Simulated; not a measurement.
# Bi₂TeO₂ seen along its three axes

Bi₂TeO₂ (space group I4/mmm, No. 139); a = 3.968 Å and c = 12.633 Å. The picture shows the structure after relaxing cell and atoms with PBEsol.

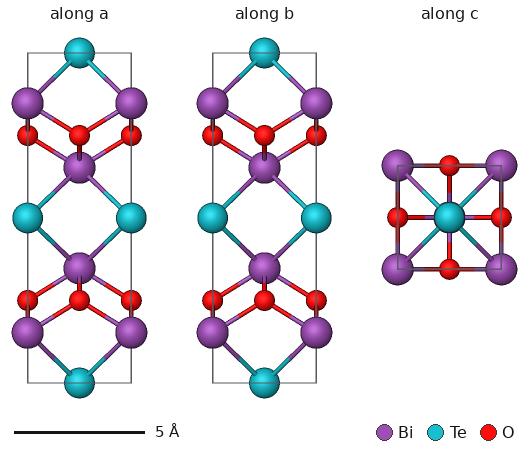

Down c the outline of the cell is a square, 3.97 Å on a side. The other two views show the cell's height c = 12.63 Å.

Atoms that lie behind one another merge in such a view: the 24 balls drawn show at 16 places down a, 16 places down b and 9 places down c.

Cost of the run (cell relaxation, PBEsol, Bi2TeO2, 5 atoms, k-mesh 10×10×10, cutoff 420 eV): 4.7 min of wall time on 1 thread of Arm Neoverse V2, shared host.
